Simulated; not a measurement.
**H_i (antibonding, by Br) (−1) in a 60-atom cell of Li6MgBr8 (Fm-3m)**

Wanted: the geometry of H_i (antibonding, by Br) at charge −1 in Li6MgBr8 (Fm-3m), and the states that it brings. We take a cell of 60 host atoms with 1 H put in.

Program: an electronic-structure code. Level of theory: plane-wave PAW DFT, PBEsol; relaxation and single points of a defect supercell at fixed charge in a uniform background. Results are calculated unless marked as measured.

**1. Set-up**

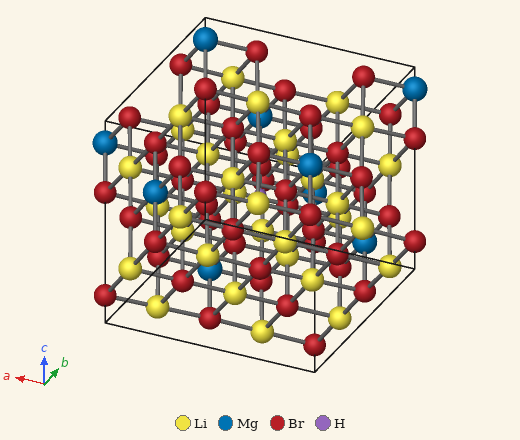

The starting structure, seen from a free direction (lithium yellow, magnesium blue, bromine red, hydrogen purple). H lies hidden behind other atoms in this view. Some periodic images of atoms are drawn too.

The cell holds 61 atoms: 24 Li, 4 Mg, 32 Br and 1 H. Cell: a = 10.847 Å, b = 10.847 Å, c = 10.847 Å, α = 90.0°, β = 90.0°, γ = 90.0°. It derives from Li6MgBr8 (space group Fm-3m). Nearest the centre at fractional (0.500, 0.500, 0.609): H61 at 0.00 Å, Br52 at 1.58 Å, Br60 at 3.01 Å, Br44 at 3.01 Å, Br39 at 3.01 Å, Br46 at 3.01 Å, Li16 at 3.11 Å, Li12 at 3.11 Å. The cell carries charge −1.

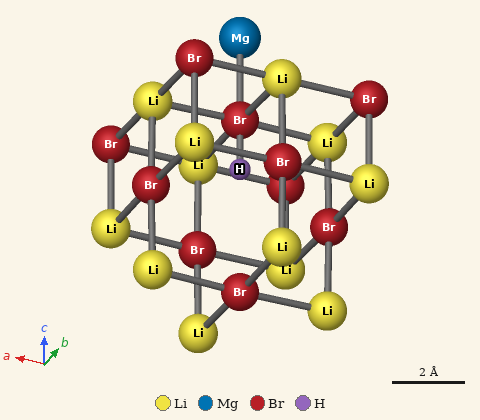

The atoms within 5 Å of the centre.

The host's dielectric constants go in as inputs: 3.52 for the electrons alone, 11.03 with the ions, from a response run on this crystal (DFPT, PBEsol) at that run's own cell.

The cell's shortest repeat is 10.8 Å.

**2. Relaxation, PBEsol**

Each atom starts 0.05 Å or so off its site in a random direction: a symmetric start keeps its symmetry, and would miss off-centre moves and Jahn–Teller distortions. Forces are taken at one point at (¼, ¼, ¼). The cell holds 1 electron more than the neutral one, with a uniform background that keeps it neutral on the whole.

File qm1.relax/input.yaml:

```yaml
crystal:
  lattice:
    - [10.84714592, 0.0, 0.0]
    - [0.0, 10.84714592, 0.0]
    - [0.0, 0.0, 10.84714592]
  atoms:
    - { symbol: Li, position: [0.25, 0.0, 0.25] }
    - { symbol: Li, position: [0.25, 0.5, 0.75] }
    - { symbol: Li, position: [0.75, 0.0, 0.75] }
    - { symbol: Li, position: [0.75, 0.5, 0.25] }
    - { symbol: Li, position: [0.0, 0.25, 0.25] }
    - { symbol: Li, position: [0.0, 0.75, 0.75] }
    - { symbol: Li, position: [0.5, 0.25, 0.75] }
    - { symbol: Li, position: [0.5, 0.75, 0.25] }
    - { symbol: Li, position: [0.0, 0.25, 0.75] }
    - { symbol: Li, position: [0.0, 0.75, 0.25] }
    - { symbol: Li, position: [0.5, 0.25, 0.25] }
    - { symbol: Li, position: [0.5, 0.75, 0.75] }
    - { symbol: Li, position: [0.25, 0.0, 0.75] }
    - { symbol: Li, position: [0.25, 0.5, 0.25] }
    - { symbol: Li, position: [0.75, 0.0, 0.25] }
    - { symbol: Li, position: [0.75, 0.5, 0.75] }
    - { symbol: Li, position: [0.25, 0.25, 0.0] }
    - { symbol: Li, position: [0.25, 0.75, 0.5] }
    - { symbol: Li, position: [0.75, 0.25, 0.5] }
    - { symbol: Li, position: [0.75, 0.75, 0.0] }
    - { symbol: Li, position: [0.25, 0.25, 0.5] }
    - { symbol: Li, position: [0.25, 0.75, 0.0] }
    - { symbol: Li, position: [0.75, 0.25, 0.0] }
    - { symbol: Li, position: [0.75, 0.75, 0.5] }
    - { symbol: Mg, position: [0.0, 0.0, 0.0] }
    - { symbol: Mg, position: [0.0, 0.5, 0.5] }
    - { symbol: Mg, position: [0.5, 0.0, 0.5] }
    - { symbol: Mg, position: [0.5, 0.5, 0.0] }
    - { symbol: Br, position: [0.25, 0.25, 0.25] }
    - { symbol: Br, position: [0.25, 0.75, 0.75] }
    - { symbol: Br, position: [0.75, 0.25, 0.75] }
    - { symbol: Br, position: [0.75, 0.75, 0.25] }
    - { symbol: Br, position: [0.25, 0.25, 0.75] }
    - { symbol: Br, position: [0.25, 0.75, 0.25] }
    - { symbol: Br, position: [0.75, 0.25, 0.25] }
    - { symbol: Br, position: [0.75, 0.75, 0.75] }
    - { symbol: Br, position: [0.0, 0.24494824, 0.0] }
    - { symbol: Br, position: [0.0, 0.74494824, 0.5] }
    - { symbol: Br, position: [0.5, 0.24494824, 0.5] }
    - { symbol: Br, position: [0.5, 0.74494824, 0.0] }
    - { symbol: Br, position: [0.25505176, 0.0, 0.5] }
    - { symbol: Br, position: [0.25505176, 0.5, 0.0] }
    - { symbol: Br, position: [0.75505176, 0.0, 0.0] }
    - { symbol: Br, position: [0.75505176, 0.5, 0.5] }
    - { symbol: Br, position: [0.24494824, 0.0, 0.0] }
    - { symbol: Br, position: [0.24494824, 0.5, 0.5] }
    - { symbol: Br, position: [0.74494824, 0.0, 0.5] }
    - { symbol: Br, position: [0.74494824, 0.5, 0.0] }
    - { symbol: Br, position: [0.0, 0.0, 0.75505176] }
    - { symbol: Br, position: [0.0, 0.5, 0.25505176] }
    - { symbol: Br, position: [0.5, 0.0, 0.25505176] }
    - { symbol: Br, position: [0.5, 0.5, 0.75505176] }
    - { symbol: Br, position: [0.0, 0.0, 0.24494824] }
    - { symbol: Br, position: [0.0, 0.5, 0.74494824] }
    - { symbol: Br, position: [0.5, 0.0, 0.74494824] }
    - { symbol: Br, position: [0.5, 0.5, 0.24494824] }
    - { symbol: Br, position: [0.0, 0.25505176, 0.5] }
    - { symbol: Br, position: [0.0, 0.75505176, 0.0] }
    - { symbol: Br, position: [0.5, 0.25505176, 0.0] }
    - { symbol: Br, position: [0.5, 0.75505176, 0.5] }
    - { symbol: H, position: [0.5, 0.5, 0.608986] }
  host:
    repeats: [1, 1, 1]
    atoms:
      - { symbol: Li, position: [0.25, 0.0, 0.25] }
      - { symbol: Li, position: [0.25, 0.5, 0.75] }
      # ... 58 more atoms of the perfect host
total_charge: -1
basis:
  ecutwfc: 420
  xc_grid: 2
hamiltonian:
  xc: pbesol
kpoints:
  mp_grid: { grid: [1, 1, 1], shift: [0.25, 0.25, 0.25] }
scf:
  occupations: { method: fixed }
  max_iter: 80
output:
  forces: true
  charged_corrections:
    epsilon: 3.52
    static_epsilon: 11.03
    defect_position: [0.5, 0.5, 0.608986]
relax:
  f_tol: 0.02
  max_steps: 80
  random_displacement: { amplitude: 0.05, seed: 8696 }
checkpoint:
  write: "../qm1.relax.run"
  compress: false
  write_wavefunctions: true
  write_every: 100000
```

The run is started by

```bash
dft run input.yaml --threads 4 --pin off --max-ram 7536MiB --backend cpu --events-out ev --progress --plain --runs-dir out
```

Numbers of over 12 decimals in the logs are rounded to 6 here.

What it wrote:

```text
[... repeated set-up lines and file paths are left out, and long positions are rounded to six places ...]
Engine: dft, aarch64-unknown-linux-gnu
Pseudopotentials: kind: paw
Pseudopotential: Li, paw, valence charge 3, recommended cutoff 420 eV (normal), Li.paw
Pseudopotential: Mg, paw, valence charge 10, recommended cutoff 420 eV (normal), Mg.paw
Pseudopotential: Br, paw, valence charge 7, recommended cutoff 420 eV (normal), Br.paw
Pseudopotential: H, paw, valence charge 1, recommended cutoff 420 eV (normal), H.paw
Functional definition: PBEsol
  exchange = pbesol_x
  correlation = pbesol_c
Crystal: 61 atoms, lattice volume = 1276.281 Å³
Basis set: ecut = 420 eV, 24885 PW (Γ), exchange–correlation on 150×150×150 points (8 copies of the dense FFT grid, shifted against one another)
Bands: 230, of which v1, the nominal top of the filled ones, is band 169 counted from 1 (168 counted from 0)
Symmetry: 1 space group operations
k-points: 1
Non-local potential: Li, projectors of the file, l = 0: 3, l = 1: 2, l = 2: 1
Non-local potential: Mg, projectors of the file, l = 0: 3, l = 1: 2, l = 2: 1
Non-local potential: Br, projectors of the file, l = 0: 2, l = 1: 2, l = 2: 2
Non-local potential: H, projectors of the file, l = 0: 2, l = 1: 1
PAW form: soft (Blöchl's): semilocal exchange-correlation on the pseudo side does not see the compensation charge
PAW frozen core: Mg, regenerated for the run's functional, and the local potential with it (the file was generated under x = pbe(κ = 0.804, μ = 0.219515), c = pbe(β = 0.066725))
PAW frozen core: Br, regenerated for the run's functional, and the local potential with it (the file was generated under x = pbe(κ = 0.804, μ = 0.219515), c = pbe(β = 0.066725))
PAW one-centre angular grid: Li, 110 points (default); XC on 64 Gauss nodes
PAW one-centre angular grid: Mg, 110 points (default); XC on 64 Gauss nodes
PAW one-centre angular grid: Br, 110 points (default); XC on 64 Gauss nodes
PAW one-centre angular grid: H, 110 points (default); XC on 64 Gauss nodes
Initial density: superposition of atomic densities (neutral atoms scaled as one to the charged cell's electrons: chi_scale 0, normalization atom), corrected by the library's trained network
Initial wavefunctions: pseudopotential atomic-orbital guess
Functional: x = pbesol(κ = 0.804, μ = 0.123457), c = pbesol(β = 0.046)
SCF iter   1: F=—  HF=-100187.218273 eV  |F-HF|=—  |Δ(HF+E_count)|=         —  Δρ=1.20e-2  dr2=5.75e0  ethr=1.77e-3  ⟨swp⟩=7.0  Hψ=723  notcnv=0  defer=58
preconditioner: auto → Resta (q_TF=auto, 2.186 Å⁻¹)  ε∞=2.9  [insulator: Δε(μ)=2.331 eV  Ē_g=12.017 eV  n_scr=250 (ndim 8)  ℏωp=16.6 eV  f_vac=0.005  ε∞_Penn≈2.9]
SCF iter   2: F=—  HF=-100185.738183 eV  |F-HF|=—  |Δ(HF+E_count)|=    1.48e0  Δρ=4.26e-3  dr2=6.33e-1  ethr=1.70e-3  ⟨swp⟩=3.0  Hψ=352  notcnv=0  defer=59
SCF iter   3: F=—  HF=-100185.579550 eV  |F-HF|=—  |Δ(HF+E_count)|=   1.59e-1  Δρ=1.99e-3  dr2=6.73e-2  ethr=1.87e-4  ⟨swp⟩=3.0  Hψ=340  notcnv=0  defer=59
SCF iter   4: F=—  HF=-100185.573705 eV  |F-HF|=—  |Δ(HF+E_count)|=   5.84e-3  Δρ=6.70e-4  dr2=2.06e-2  ethr=1.99e-5  ⟨swp⟩=4.0  Hψ=312  notcnv=0  defer=59
SCF iter   5: F=—  HF=-100185.571692 eV  |F-HF|=—  |Δ(HF+E_count)|=   2.01e-3  Δρ=3.04e-4  dr2=3.73e-3  ethr=6.08e-6  ⟨swp⟩=4.0  Hψ=281  notcnv=0  defer=59
SCF iter   6: F=—  HF=-100185.570192 eV  |F-HF|=—  |Δ(HF+E_count)|=   1.50e-3  Δρ=6.23e-5  dr2=1.83e-4  ethr=1.10e-6  ⟨swp⟩=2.0  Hψ=328  notcnv=0  defer=59
SCF iter   7: F=—  HF=-100185.570214 eV  |F-HF|=—  |Δ(HF+E_count)|=   2.23e-5  Δρ=2.39e-5  dr2=1.57e-5  ethr=5.43e-8  ⟨swp⟩=3.0  Hψ=290  notcnv=0  defer=59
SCF iter   8: F=-100185.570220 eV  HF=-100185.570220 eV  |F-HF|=3.98e-7  |Δ(HF+E_count)|=   5.50e-6  Δρ=7.07e-6  dr2=1.72e-6  ethr=2.96e-9  ⟨swp⟩=5.0  Hψ=699  notcnv=0
SCF 1 converged in 8 iterations: F = -100185.570220 eV  dr2 = 1.72e-6
  greatest PAW one-centre occupation: 1.000 electrons in one spin orbital (limit 2), on the Mg atom at site 27 (counted from 0), in its partial waves of l = 0
relax step   1: F+E_penalty+E_count = -100185.57022007 eV  Δ(F+E_penalty+E_count) = +0.000e0 eV  max|allowed force component| = 3.710e0 eV/Å  Δτ_max = 0.0000 Å  (8 SCF iters, dr2 threshold 1.00e-5 eV, accepted)
[... the SCF cycles and remarks between the steps are left out from here to the last step ...]
relax step   2: F+E_penalty+E_count = -100186.32664240 eV  Δ(F+E_penalty+E_count) = -7.564e-1 eV  max|allowed force component| = 2.181e0 eV/Å  Δτ_max = 0.1943 Å  (5 SCF iters, dr2 threshold 1.00e-4 eV, accepted)
relax step   3: F+E_penalty+E_count = -100186.80080791 eV  Δ(F+E_penalty+E_count) = -4.742e-1 eV  max|allowed force component| = 1.150e0 eV/Å  Δτ_max = 0.1947 Å  (5 SCF iters, dr2 threshold 1.00e-4 eV, accepted)
relax step   4: F+E_penalty+E_count = -100187.07998178 eV  Δ(F+E_penalty+E_count) = -2.792e-1 eV  max|allowed force component| = 5.101e-1 eV/Å  Δτ_max = 0.1950 Å  (5 SCF iters, dr2 threshold 1.00e-4 eV, accepted)
relax step   5: F+E_penalty+E_count = -100187.19874591 eV  Δ(F+E_penalty+E_count) = -1.188e-1 eV  max|allowed force component| = 2.480e-1 eV/Å  Δτ_max = 0.2000 Å  (5 SCF iters, dr2 threshold 5.12e-5 eV, accepted)
relax step   6: F+E_penalty+E_count = -100187.23538261 eV  Δ(F+E_penalty+E_count) = -3.664e-2 eV  max|allowed force component| = 6.960e-2 eV/Å  Δτ_max = 0.2000 Å  (5 SCF iters, dr2 threshold 1.21e-5 eV, accepted)
relax step   7: F+E_penalty+E_count = -100187.23936905 eV  Δ(F+E_penalty+E_count) = -3.986e-3 eV  max|allowed force component| = 1.545e-2 eV/Å  Δτ_max = 0.1237 Å  (7 SCF iters, accepted)
SCF iter   1: F=—  HF=-100187.241774 eV  |F-HF|=—  |Δ(HF+E_count)|=         —  Δρ=4.56e-4  dr2=2.18e-3  ethr=1.00e-5  ⟨swp⟩=6.0  Hψ=393  notcnv=0  defer=59
SCF iter   2: F=—  HF=-100187.241422 eV  |F-HF|=—  |Δ(HF+E_count)|=   3.52e-4  Δρ=2.41e-4  dr2=6.35e-4  ethr=6.45e-7  ⟨swp⟩=2.0  Hψ=376  notcnv=0  defer=59
SCF iter   3: F=—  HF=-100187.241302 eV  |F-HF|=—  |Δ(HF+E_count)|=   1.20e-4  Δρ=2.19e-5  dr2=9.88e-6  ethr=1.88e-7  ⟨swp⟩=2.0  Hψ=345  notcnv=0  defer=59
SCF iter   4: F=—  HF=-100187.239913 eV  |F-HF|=—  |Δ(HF+E_count)|=   1.39e-3  Δρ=9.50e-6  dr2=1.71e-6  ethr=2.92e-9  ⟨swp⟩=3.0  Hψ=347  notcnv=0  defer=53
SCF iter   5: F=—  HF=-100187.239914 eV  |F-HF|=—  |Δ(HF+E_count)|=   4.07e-7  Δρ=3.74e-6  dr2=3.50e-7  ethr=5.07e-10  ⟨swp⟩=3.0  Hψ=274  notcnv=0  defer=53
SCF iter   6: F=-100187.239914 eV  HF=-100187.239914 eV  |F-HF|=1.09e-8  |Δ(HF+E_count)|=   2.76e-8  Δρ=1.10e-6  dr2=2.46e-8  ethr=2.96e-11  ⟨swp⟩=6.0  Hψ=695  notcnv=0
SCF 8 converged in 6 iterations: F = -100187.239914 eV  dr2 = 2.46e-8
relax step   8: F+E_penalty+E_count = -100187.23991366 eV  Δ(F+E_penalty+E_count) = -5.446e-4 eV  max|allowed force component| = 1.029e-2 eV/Å  Δτ_max = 0.0244 Å  (6 SCF iters, accepted)
NSCF: frozen V_eff on 1 k-points
the band table was solved once a step of the walk had ended and its energy, with any forces and stress, was formed, with the checks that follow a solve (1291 applications of the Hamiltonian). They found nothing against the state; [...]
SCF converged after 6 iterations
Free energy (F): -100187.239914 eV
Harris-Foulkes:  -100187.239914 eV  (|F-HF|=1.09e-8)
Internal energy: -100187.239914 eV  (E = F + TS)
E sigma→0 (E₀):  -100187.239914 eV
Fermi energy:    6.415559 eV
--- Per-component energies (eV) ---
  E_band       = -3965.910514
  E_kinetic    = 5141.977910
  E_local      = -16995.957812  (includes V_loc(G=0)·N_el)
  E_nonlocal   = 1854.778682
  E_hartree    = 5327.006367
  E_xc         = -8779.809396
  E_vxc        = -3855.783481  (∫ρ·V_xc dr)
  E_paw        = -72088.178172  (= ΣΔE_a)
  E_vpaw       = -764.932659  (= ΣTr[D̂ρ^β])
  E_aug_tail   = -0.000637  (compensation charges beyond the density's cutoff)
  E_ewald      = -14650.244956
  E_core_change = 3.188100  (= ΣΔE_core)
  E_smearing   = -0.000000  (= −TS)
  E_closure    = 0.000000  (closes the sum)
  E_deformation_potential = -10.787066  (in the stress; not in F)
  Σ components = -100187.239914   (vs F -100187.239914, Δ=0.00e0)
--- Forces (eV/Å), atoms counted from 1 ---
  atom   1  Li     0.00249919     0.00008547     0.00073264
  atom   2  Li     0.00292339     0.00065616    -0.00077681
  [... 4 atoms left out ...]
  atom   7  Li     0.00096294     0.00241445    -0.00143441
  [... 4 atoms left out ...]
  atom  12  Li    -0.00110525     0.00085189     0.00377396
  [... 3 atoms left out ...]
  atom  16  Li     0.00161602    -0.00140575     0.00320979
  [... 22 atoms left out ...]
  atom  39  Br    -0.00300427     0.00246272     0.00096873
  [... 4 atoms left out ...]
  atom  44  Br    -0.00382490     0.00361993     0.00025476
  [... 1 atom left out ...]
  atom  46  Br     0.00054616    -0.00228423     0.00405391
  [... 5 atoms left out ...]
  atom  52  Br     0.00583092    -0.00008407    -0.00699509
  [... 7 atoms left out ...]
  atom  60  Br     0.00949581    -0.00228431     0.00417861
  atom  61  H     -0.00681845    -0.00600483     0.00563355
  max |Σ_I F_I| component: 1.25e-4 eV/Å
--- Charged-cell corrections in eV (Makov–Payne, q = -1.000 e, ε = 11.030) ---
  F (periodic)     = -100187.239914  (uncorrected; the corrections below are reported, never added to it)
  E_corr1          = +0.170740  (monopole, q²α_M/2εL)
  F Makov-Payne    = -100187.069174  (F + E_corr1; no measured alignment; for a localised charge, not one spread in a band: unchecked)
  no potential alignment in this run, which stands beside a crystal: run the host's input off dft write-host-input, and read the two finished runs by dft place-levels (neither reads a slab, a wire or a sheet, whose cell leaves a vacuum)
--- Band table (eV) ---
  k-point 0: bands = ["-71.4206", "-71.0444", "-71.0443", "-71.0434", [... 222 left out ...] "11.0577", "11.0586", "11.1403", "11.1409"]
--- Relaxed structure (8 steps of the walk, 8 accepted, 0 SCFs on fresh bases) ---
  F+E_penalty+E_count = -100187.23991366 eV   max|allowed force component| = 1.029e-2 eV/Å
  atoms:
    - { symbol: Li, position: [0.252005, 0.000568, 0.253794] }
    - { symbol: Li, position: [0.252439, 0.499840, 0.749499] }
    [... 4 atoms left out ...]
    - { symbol: Li, position: [0.500148, 0.252327, 0.749600] }
    [... 4 atoms left out ...]
    - { symbol: Li, position: [0.499729, 0.744637, 0.746194] }
    [... 3 atoms left out ...]
    - { symbol: Li, position: [0.744818, 0.499397, 0.746351] }
    [... 22 atoms left out ...]
    - { symbol: Br, position: [0.501340, 0.240696, 0.502933] }
    [... 4 atoms left out ...]
    - { symbol: Br, position: [0.761863, 0.498707, 0.500373] }
    [... 1 atom left out ...]
    - { symbol: Br, position: [0.240950, 0.501064, 0.502807] }
    [... 5 atoms left out ...]
    - { symbol: Br, position: [0.498802, 0.498607, 0.762957] }
    [... 7 atoms left out ...]
    - { symbol: Br, position: [0.498759, 0.761613, 0.500237] }
    - { symbol: H, position: [0.503024, 0.502762, 0.502696] }
```

The job ended after 86 s (4 threads of Arm Neoverse V1, shared host; peak memory 2 GiB; 5.5 min of CPU time).

Relaxation path:

```csv
step,energy less that of the first step (eV),largest force component (eV/Å)
1,0.0000,3.7101
2,-0.7564,2.1814
3,-1.2306,1.1500
4,-1.5098,0.5101
5,-1.6285,0.2480
6,-1.6652,0.0696
7,-1.6691,0.0154
8,-1.6697,0.0103
```

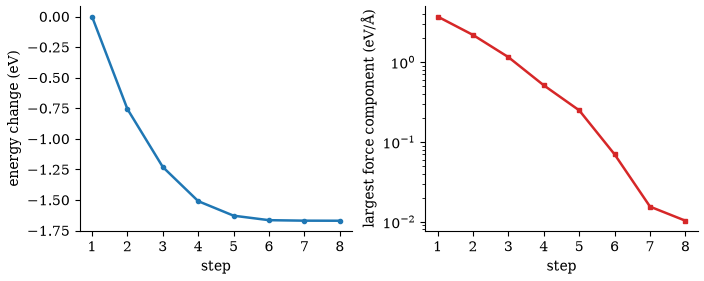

Energy and largest force along the relaxation.

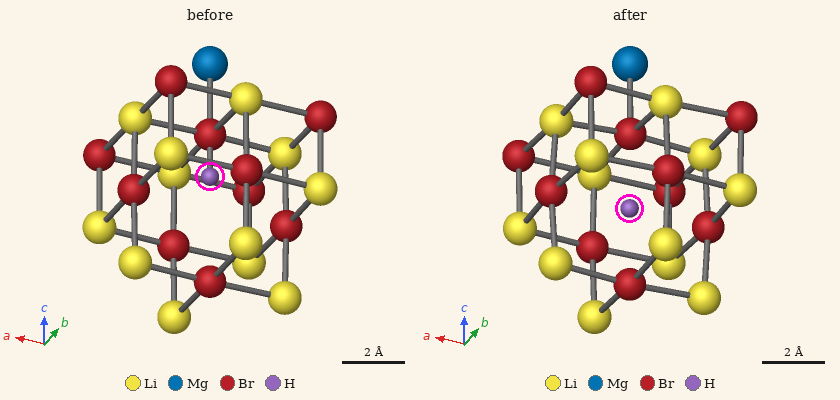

Before and after: the atoms that start within 5 Å of the centre. H61, which moves most, is ringed if it is among them.

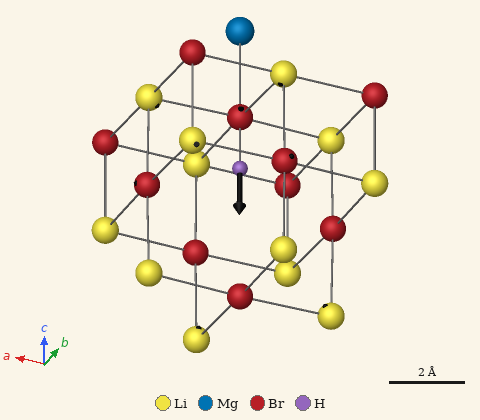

Displacements in the relaxation from the typed sites near the centre, exaggerated, the mean shift taken out; the longest in the cell stands for 1.15 Å.

The atoms that moved most (Å, from the sites as typed, ahead of the random displacement, the mean shift of all atoms taken out):

```csv
atom,dx,dy,dz,length
H61,0.029,0.029,-1.153,1.154
Br52,-0.017,-0.016,0.085,0.089
Li24,-0.059,-0.058,0.011,0.084
Li11,0.006,0.048,0.065,0.081
Li14,0.046,0.005,0.063,0.079
Li12,-0.007,-0.059,-0.042,0.073
Li16,-0.060,-0.008,-0.040,0.072
Br60,-0.017,0.070,0.002,0.072
```

The largest force component ends at 0.0103 eV/Å, within the tolerance of 0.02 eV/Å. The energy fell by 1.67 eV, counted from the randomly displaced start.

Neighbours of H61 at the end:

```csv
atom,distance (Å)
Br44,2.808
Br60,2.808
Br52,2.824
Br56,2.827
Br39,2.843
Br46,2.843
Li24,3.711
Li12,3.723
Li16,3.724
Li4,3.782
```

[end of part 1 of 2]

[Logs are printed without paths, hosts, clocks, repeated set-up lines and the standing remarks that a program may print on its own settings, such as how far it seeks lower states.]

[Hosts, paths, dates, database ids (printed as entryN), source tags and the programs' standing remarks are cut or masked in the printed files.]

[A defect's name tells the site on which it was built; relaxed atoms can leave that site.]

[For some hosts the program warned that the k-mesh of the response run may be too coarse for force constants and the static dielectric constant; such warnings are not shown here.]
